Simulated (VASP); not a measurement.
# Local probes of BaTiO3

How much do local probes of BaTiO3 depend on the functional? The cell has space group P4mm. The start is a cell from a database of measured crystal structures.

Main program and level: VASP 6.6.1; LDA, no spin polarisation; plane waves and PAW (Ba_sv_GW, Ti_sv, O), in the first sound run; inputs show where later runs differ.

The database entry behind the starting cell differs from later determinations by our own check (c/a about 0.6 % short), so it need not match the best structure at ambient conditions.

### 1. The structure

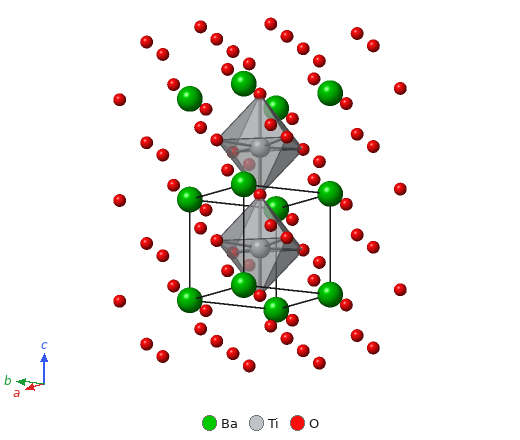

The cell as given, from a free direction (barium green, titanium light grey, oxygen red). 1×1×2 cells are drawn. Some periodic images of atoms are drawn too.

### 2. Relaxation

The atoms are relaxed first inside the given cell, which is kept (ISIF = 2), since local probes depend on the positions.

INCAR

```
SYSTEM = BaTiO3
PREC = Accurate
ENCUT = 520
EDIFF = 1E-06
NELM = 100
ISMEAR = 0
SIGMA = 0.05
LREAL = .FALSE.
ALGO = Normal
GGA = CA
NBANDS = 26
LASPH = .TRUE.
LWAVE = .FALSE.
LCHARG = .FALSE.
KPAR = 2
IBRION = 2
NSW = 60
ISIF = 2
EDIFFG = -0.01
```

POSCAR

```
BaTiO3
1.0
    3.9998000000      0.0000000000      0.0000000000
    0.0000000000      3.9998000000      0.0000000000
    0.0000000000      0.0000000000      4.0180000000
Ba Ti O
1 1 3
Direct
    0.0000000000      0.0000000000      0.0000000000
    0.5000000000      0.5000000000      0.4900000000
    0.0000000000      0.5000000000      0.5170000000
    0.5000000000      0.0000000000      0.5170000000
    0.5000000000      0.5000000000      0.0190000000
```

KPOINTS

```
Automatic mesh
0
Gamma
5 5 5
0 0 0
```

PAW data sets: Ba_sv_GW, Ti_sv and O (PBE family, release 64).

Run with:

```
mpirun -np 2 vasp_std
```

The log of the run:

```text
[banner, memory and clock lines left out]
running    2 mpi-ranks, on    1 nodes
 distrk:  each k-point on    1 cores,    2 groups
 distr:  one band on    1 cores,    1 groups

 POSCAR found type information on POSCAR BaTiO
 POSCAR found :  3 types and       5 ions
|                                                                             |
|               ----> ADVICE to this user running VASP <----                  |
|                                                                             |
|     You enforced a specific xc type in the INCAR file but a different       |
|     [... a line on the potential file left out ...]
|     I HOPE YOU KNOW WHAT YOU ARE DOING!                                     |
|                                                                             |

 LDA part: xc-table for (Slater(with rela. corr.)+CA(PZ))
 , standard interpolation
 POSCAR, INCAR and KPOINTS ok, starting setup
 FFT: planning ... GRIDC
 FFT: planning ... GRID_SOFT
 FFT: planning ... GRID
 WAVECAR not read
 entering main loop
       N       E                     dE             d eps       ncg     rms          rms(c)
DAV:   1     0.563154367193E+03    0.56315E+03   -0.19011E+04   936   0.175E+03
DAV:   2     0.564890782812E+02   -0.50667E+03   -0.49729E+03  1032   0.573E+02
DAV:   3    -0.506127179227E+02   -0.10710E+03   -0.10101E+03  1686   0.228E+02
DAV:   4    -0.560961397919E+02   -0.54834E+01   -0.54713E+01  1488   0.581E+01
DAV:   5    -0.564707507239E+02   -0.37461E+00   -0.37442E+00  1600   0.106E+01    0.228E+01
DAV:   6    -0.461319978817E+02    0.10339E+02   -0.65604E+01  1260   0.716E+01    0.919E+00
DAV:   7    -0.460559587131E+02    0.76039E-01   -0.14451E+01  1408   0.341E+01    0.719E+00
DAV:   8    -0.458950228377E+02    0.16094E+00   -0.67345E-01  1314   0.769E+00    0.455E+00
DAV:   9    -0.458268536409E+02    0.68169E-01   -0.52349E-01  1440   0.658E+00    0.150E+00
DAV:  10    -0.458179438123E+02    0.89098E-02   -0.17478E-01  1404   0.382E+00    0.631E-01
DAV:  11    -0.458131378732E+02    0.48059E-02   -0.37644E-02  1258   0.135E+00    0.419E-01
DAV:  12    -0.458119000607E+02    0.12378E-02   -0.10650E-02  1150   0.112E+00    0.932E-02
DAV:  13    -0.458117530597E+02    0.14700E-03   -0.88003E-04  1426   0.339E-01    0.429E-02
DAV:  14    -0.458117860716E+02   -0.33012E-04   -0.14587E-04  1350   0.105E-01    0.466E-02
DAV:  15    -0.458117446811E+02    0.41391E-04   -0.21286E-04  1138   0.161E-01    0.139E-02
DAV:  16    -0.458117433103E+02    0.13707E-05   -0.21539E-05  1428   0.544E-02    0.501E-03
DAV:  17    -0.458117436204E+02   -0.31010E-06   -0.17757E-06   908   0.116E-02
   1 F= -.45811744E+02 E0= -.45811744E+02  d E =-.458117E+02
 curvature:   0.00 expect dE= 0.000E+00 dE for cont linesearch  0.000E+00
 trial: gam= 0.00000 g(F)=  0.847E-02 g(S)=  0.000E+00 ort = 0.000E+00 (trialstep = 0.100E+01)
 search vector abs. value=  0.847E-02
 bond charge predicted
       N       E                     dE             d eps       ncg     rms          rms(c)
DAV:   1    -0.458120579373E+02   -0.31463E-03   -0.22563E+00   962   0.130E+01    0.274E-01
DAV:   2    -0.458181163036E+02   -0.60584E-02   -0.70735E-02  1102   0.226E+00    0.284E-01
DAV:   3    -0.458183059651E+02   -0.18966E-03   -0.74373E-03  1472   0.707E-01    0.147E-01
DAV:   4    -0.458180924628E+02    0.21350E-03   -0.12036E-03  1282   0.295E-01    0.728E-02
DAV:   5    -0.458180835918E+02    0.88710E-05   -0.25307E-04  1292   0.135E-01    0.228E-02
DAV:   6    -0.458180758749E+02    0.77169E-05   -0.58635E-05  1156   0.627E-02    0.125E-02
DAV:   7    -0.458180759921E+02   -0.11723E-06   -0.99033E-06  1338   0.284E-02
   2 F= -.45818076E+02 E0= -.45818076E+02  d E =-.633237E-02
[...]
3 F= -.45819531E+02 E0= -.45819531E+02  d E =-.778745E-02
[...]
4 F= -.45819823E+02 E0= -.45819823E+02  d E =-.291570E-03
[...]
5 F= -.45819888E+02 E0= -.45819888E+02  d E =-.356530E-03
[...]
6 F= -.45819955E+02 E0= -.45819955E+02  d E =-.670729E-04
[...]
7 F= -.45819969E+02 E0= -.45819969E+02  d E =-.816451E-04
 curvature:  -1.37 expect dE=-0.212E-04 dE for cont linesearch -0.453E-07
 trial: gam= 0.24027 g(F)=  0.155E-04 g(S)=  0.000E+00 ort =-0.163E-05 (trialstep = 0.153E+01)
 search vector abs. value=  0.193E-04
 bond charge predicted
       N       E                     dE             d eps       ncg     rms          rms(c)
DAV:   1    -0.458199633990E+02    0.60092E-05   -0.89948E-03   958   0.582E-01    0.145E-02
DAV:   2    -0.458199835637E+02   -0.20165E-04   -0.23716E-04  1492   0.187E-01    0.124E-02
DAV:   3    -0.458199828448E+02    0.71894E-06   -0.48932E-06  1060   0.186E-02
   8 F= -.45819983E+02 E0= -.45819983E+02  d E =-.136027E-04
 trial-energy change:   -0.000014  1 .order   -0.000013   -0.000023   -0.000004
 step:   1.8299(harm=  1.8299)  dis= 0.00116  next Energy=   -45.819983 (dE=-0.138E-04)
 reached required accuracy - stopping structural energy minimisation
```

Run time: 59 s. Hardware: 2 MPI ranks of Intel Xeon Platinum 8375C at 2.90GHz (Ice Lake), shared host; peak memory 0.35 GiB; 1.9 min of CPU time.

Lines that name or quote the potential files are left out of all logs, and their timing lines are given in words.

Parts of OUTCAR (step 2):

```text
ion  position               nearest neighbor table
   1  0.000  0.000  0.000-
   2  0.500  0.500  0.490-   5 1.89   4 2.00   3 2.00   4 2.00   3 2.00   5 2.13
   3  0.000  0.500  0.517-   2 2.00   2 2.00
   4  0.500  0.000  0.517-   2 2.00   2 2.00
   5  0.500  0.500  0.019-   2 1.89   2 2.13

  LATTYP: Found a simple tetragonal cell.
 ALAT       =     3.9998000000
 C/A-ratio  =     1.0045502275

 Subroutine GETGRP returns: Found  8 space group operations
 (whereof  8 operations were pure point group operations)

The static configuration has the point symmetry C_4v.

 Found     18 irreducible k-points:

   k-points           NKPTS =     18   k-points in BZ     NKDIM =     18   number of bands    NBANDS=     26

   dimension x,y,z NGX =    30 NGY =   30 NGZ =   30
   dimension x,y,z NGXF=    60 NGYF=   60 NGZF=   60

   ENCUT  =  520.0 eV  38.22 Ry    6.18 a.u.   7.44  7.44  7.47*2*pi/ulx,y,z

   NELECT =      40.0000    total number of electrons

 k-points in reciprocal lattice and weights: Automatic mesh
   0.00000000  0.00000000  0.00000000       0.008
   0.20000000  0.00000000  0.00000000       0.032
   0.40000000  0.00000000  0.00000000       0.032
   0.20000000  0.20000000  0.00000000       0.032
   0.40000000  0.20000000  0.00000000       0.064
   0.40000000  0.40000000  0.00000000       0.032
   0.00000000  0.00000000  0.20000000       0.016
   0.20000000  0.00000000  0.20000000       0.064
   0.40000000  0.00000000  0.20000000       0.064
[...]
0.40000000  0.20000000  0.40000000       0.128
   0.40000000  0.40000000  0.40000000       0.064

 average (electrostatic) potential at core
       1 -77.7026       2 -74.8875       3 -67.9570       4 -67.9570       5 -68.1871

 E-fermi :   5.3256

 k-point     1 :       0.0000    0.0000    0.0000
  band No.  band energies     occupation
    ...
     16       3.6878      2.00000
     17       3.8989      2.00000
     18       4.7177      2.00000
     19       4.7622      2.00000
     20       4.7622      2.00000
     21       6.8339      0.00000
     22       7.1860      0.00000
     23       7.1860      0.00000
     24       9.1625      0.00000
     25       9.3535      0.00000
    ...

 k-point     2 :       0.2000    0.0000    0.0000
  band No.  band energies     occupation
    ...
     16       3.4358      2.00000
     17       3.6582      2.00000
     18       4.0714      2.00000
     19       4.4397      2.00000
     20       4.5845      2.00000
     21       7.2082      0.00000
     22       7.5406      0.00000
     23       7.6124      0.00000
     24       9.2995      0.00000
     25      10.0748      0.00000
    ...

 k-point     3 :       0.4000    0.0000    0.0000
  band No.  band energies     occupation
    ...
     16       3.2253      2.00000
     17       3.2598      2.00000
     18       3.4672      2.00000
     19       4.0826      2.00000
     20       4.2332      2.00000
     21       7.2696      0.00000
     22       8.4398      0.00000
     23       8.4875      0.00000
     24       9.2865      0.00000
     25      10.8877      0.00000
    ...

  Total       -3.2167569     -3.2167569     -2.0415212      0.0000000     -0.0000000      0.0000000
  in kB      -80.1756229    -80.1756229    -50.8836192      0.0000000     -0.0000000      0.0000000
  external PRESSURE =     -70.4116217 kB  Pullay stress =       0.0000000 kB

  energy-cutoff  :      520.00
  volume of cell :       64.28
      direct lattice vectors                 reciprocal lattice vectors
     3.999800000  0.000000000  0.000000000     0.250012501  0.000000000  0.000000000
     0.000000000  3.999800000  0.000000000     0.000000000  0.250012501  0.000000000
     0.000000000  0.000000000  4.018000000     0.000000000  0.000000000  0.248880040

 POSITION                                       TOTAL-FORCE (eV/Angst)
 -----------------------------------------------------------------------------------
      3.99980      0.00000      4.01205        -0.000000     -0.000000      0.000783
      1.99990      1.99990      1.94973         0.000000      0.000000     -0.003377
      0.00000      1.99990      2.07463         0.000000     -0.000000     -0.001308
      1.99990      0.00000      2.07463         0.000000     -0.000000     -0.001308
      1.99990      1.99990      0.10674         0.000000      0.000000      0.005210
 -----------------------------------------------------------------------------------
    total drift:                                0.000000      0.000000      0.001532

  FREE ENERGIE OF THE ION-ELECTRON SYSTEM (eV)
  ---------------------------------------------------
  free  energy   TOTEN  =       -45.8199828448 eV

  energy  without entropy=      -45.8199828448  energy(sigma->0) =      -45.81998284

 reached required accuracy - stopping structural energy minimisation

[... 3 further parts left out ...]
```

The PAW data sets were made with PBE, though LDA sets exist; this is a small mismatch. The run keeps the 8 symmetry operations of its start, so it cannot find a distortion of lower symmetry.

Step by step:

```tsv
step	energy less that of the first step (eV)	largest force (eV/Å)
1	0.0000	0.3586
2	-0.0063	0.1637
3	-0.0078	0.0611
4	-0.0081	0.0233
5	-0.0081	0.0285
6	-0.0082	0.0176
7	-0.0082	0.0153
8	-0.0082	0.0052
```

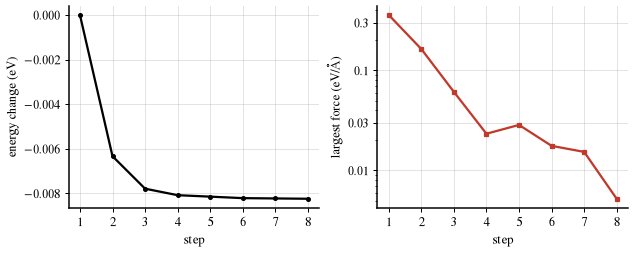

Energy and largest force along the relaxation.

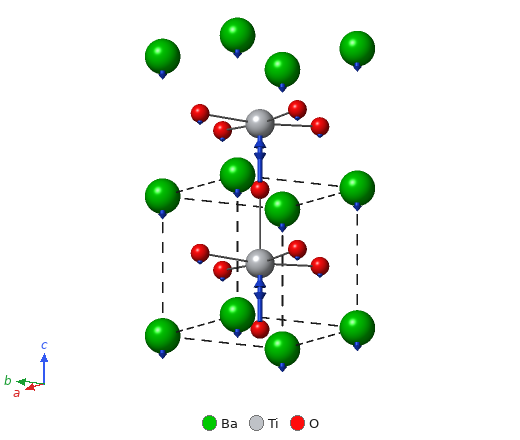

Displacements in the relaxation, exaggerated; the longest in the cell stands for 0.03 Å. 1×1×2 cells are drawn. Some periodic images of atoms are drawn too.

The atoms that moved most (Å):

```tsv
atom	dx	dy	dz	length
O5	0.000	0.000	0.030	0.030
Ti2	0.000	0.000	-0.019	0.019
Ba1	0.000	0.000	-0.006	0.006
```

Final coordinates:

```xyz
5
Lattice="3.9998 0.0000 0.0000 0.0000 3.9998 0.0000 0.0000 0.0000 4.0180" Properties=species:S:1:pos:R:3 pbc="T T T"
Ba    0.0000    0.0000   -0.0060
Ti    1.9999    1.9999    1.9497
O     0.0000    1.9999    2.0746
O     1.9999    0.0000    2.0746
O     1.9999    1.9999    0.1067
```

This step gave:

```yaml
free_energy_toten: -45.82 eV
fermi_energy: 5.326 eV
pressure: -7.041 GPa
```

At LDA, with these data sets, the largest force is down to 0.0052 eV/Å.

(Part 1 of 3 ends here.)

[Lines on the potential files, build, host, timing and source positions are cut from VASP's logs without a mark.]

[Logs are printed without paths, hosts, clocks, repeated set-up lines and the standing remarks that a program may print on its own settings, such as how far it seeks lower states.]

[Hosts, paths, dates, database ids (printed as entryN), source tags and the programs' standing remarks are cut or masked in the printed files.]
